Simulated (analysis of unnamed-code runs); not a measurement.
# Charge states of Ti_Zr in ZrO₂

Ti on a Zr site (Ti_Zr) in ZrO₂ (P2₁/c), in a supercell of 96 atoms. The total energies were computed with PBEsol in SIESTA. Formation energies are given with chemical potentials of the pure elements. For Zr that is the Zr-rich limit. Other conditions shift all charge states alike, by an amount that depends on the compounds of Ti too. Each straight piece belongs to one charge state, whose charge is the slope; dots mark the transition levels.

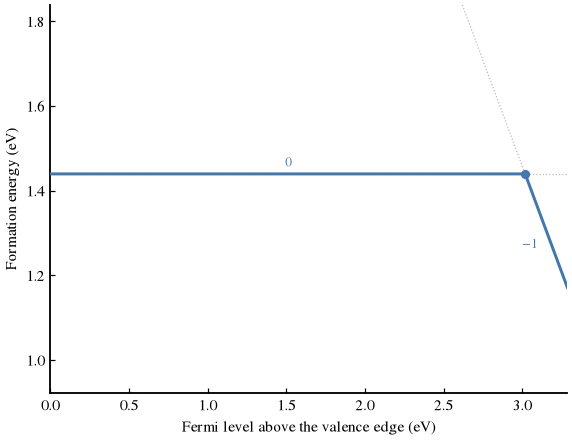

**Which charge state is the lowest with the Fermi level 2.6 eV above the valence edge, and what does the defect cost there?** 0, at 1.44 eV.

**Where is the level ε(0/−1)?** 3.02 eV above the valence edge, which is 0.27 eV below the conduction edge.

**Does it act as a donor or an acceptor when the Fermi level is in the middle of the gap?** Neither: it is neutral there.

Charge states from 0 to −1 were run. Charged states carry corrections for the periodic images and the potential's zero, of up to 0.04 eV. The gap of 3.29 eV is that of PBEsol, which is as a rule too small; with a hybrid functional levels can move by several tenths of an eV too. Ti is taken from the pure element. If one of its compounds is more stable under these conditions, the defect costs more, by the same amount in every charge state.

Measured cost of this study's runs, whether or not they are used above (SIESTA, basis DZP), on shared hosts:

| run | level | formula | atoms | charge | hardware | runs | wall time |
| --- | --- | --- | --- | --- | --- | --- | --- |
| relaxation | PBEsol | ZrO2 | 12 | 0 | 4 MPI ranks of Arm Neoverse V2 | 1 | 3.5 min |
| relaxation | PBEsol | ZrO2 | 96 | 0 | 4 MPI ranks of Arm Neoverse V2 | 1 | 14 min |
| SCF | PBEsol | ZrO2 | 12 | 0 | 1 thread of Arm Neoverse V2 | 2 | 91 s each |
| SCF | PBEsol | ZrO2 | 96 | 0 | 1 thread of Arm Neoverse V2 | 2 | 8.1 to 14 min each |
| relaxation | PBEsol | Zr31TiO64 | 96 | 0 | 1 thread of Arm Neoverse V2 | 1 | 46 min |
| relaxation | PBEsol, spin-polarised | Zr31TiO64 | 96 | -1 | 1 thread of Arm Neoverse V2 | 1 | 1.9 h |
| SCF | PBEsol | Zr31TiO64 | 96 | 0 | 1 thread of Arm Neoverse V2 | 1 | 14 min |
